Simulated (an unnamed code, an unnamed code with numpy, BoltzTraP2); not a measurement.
# CdSe (Cadmoselite): Seebeck coefficient, 300 K against p-type doping, fitted and tested on a withheld row

The database entry behind the starting cell differs from later determinations by our own check (inner coordinate of an old entry), so it need not match the best structure at ambient conditions.

System: CdSe (Cadmoselite), 2 Cd and 2 Se in the cell, space group P6_3mc. Cell as run: a = 4.300, b = 4.300, c = 7.020 Å, angles 90.0, 90.0, 120.0°, 4 atoms. From the study “Band extrema and thermoelectric coefficients of CdSe (Cadmoselite)”.

Method: DFT PBEsol, scalar-relativistic, plane waves, PAW (unnamed code). Settings shared by all rows: cutoff 420 eV, Gaussian occupations. Semilocal functionals usually give gaps that are too small, and light masses that are too light along with them. Spin–orbit coupling is left out, which can shift and split bands of the heavier elements.

Boltzmann transport in rigid bands with a constant relaxation time, without phonon drag. Mean of the diagonal.

The table, with one value held back:

```csv
p-type doping (cm⁻³),"Seebeck coefficient, 300 K (μV/K)"
1.000e17,760.2
1.000e18,562.0
3.000e18,467.7
1.000e19,?
3.000e19,273.9
1.000e20,181.8
3.000e20,114.8
1.000e21,61.8
```

Choose a law, fit it, and give the withheld Seebeck coefficient, 300 K (p-type doping = 1.000e19 cm⁻³).

**Law.** For a non-degenerate semiconductor the Seebeck coefficient moves by (k/e) ln 10 = 198 μV/K for each decade of carriers, a straight line in log10 n. Only rows with |S| over 200 μV/K (a picked bound, near the onset of degeneracy) and past any maximum of |S| are used. In symbols, S = c0 + c1 log10 n, with Seebeck coefficient, 300 K in μV/K.

**Fit.** Least squares on 4 rows: the means are 18.2385 for log10 n and 515.95 for the value; the sums about the means are Sxx = 3.18153 and Sxy = -624.773. So c1 = Sxy/Sxx = -196.375 and c0 = 515.95 − c1 × 18.2385 = 4097.54.

```csv
p-type doping (cm⁻³),log10 n,computed,fit,computed − fit
1.000e17,17,760.2,759.16,1.04
1.000e18,18,562.0,562.79,-0.79
3.000e18,18.477,467.7,469.12,-1.42
3.000e19,19.477,273.9,272.74,1.16
```

The slope is -196 μV/K a decade, 99 % of the non-degenerate 198.

**Prediction.** At p-type doping = 1.000e19 cm⁻³, log10 n = 19, so the law predicts 366.41 μV/K. The computed value is 365.1 μV/K, 1.31 below the prediction (0.4 % of it). The row lies between fitted rows, so this is an interpolation. The miss is about equal to the rms residual of the fit, 1.12.

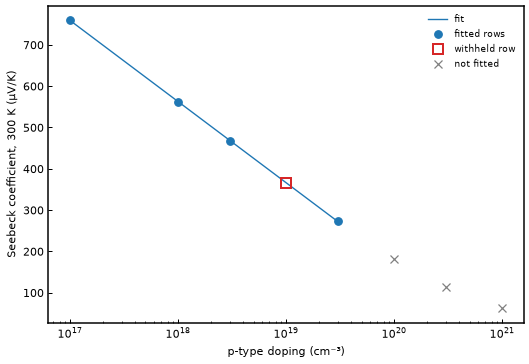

The rows, the fitted law and the withheld row.

Wall times in the study that this comes from, which may hold more runs than are used here (unnamed code, PBEsol, CdSe, 4 atoms, cutoff 420 eV), all on 4 threads of Arm Neoverse V2, shared host:

| run | k-mesh | dense mesh | wall time |
| --- | --- | --- | --- |
| SCF | 6×6×4 | – | 2.1 s |
| relaxation of atoms | 9×9×6 | – | 23 s |
| SCF, dense-mesh levels and bands, from a saved state | 9×9×6 | 18×18×8 | 24 s |
| SCF and states at listed k-points, from a saved state | 9×9×6 | – | 13 s |

[Launcher and loader lines and one remark on files are left out of these logs.]

[Logs are printed without paths, hosts, clocks, repeated set-up lines and the standing remarks that a program may print on its own settings, such as how far it seeks lower states.]

[Hosts, paths, dates, database ids (printed as entryN), source tags and the programs' standing remarks are cut or masked in the printed files.]
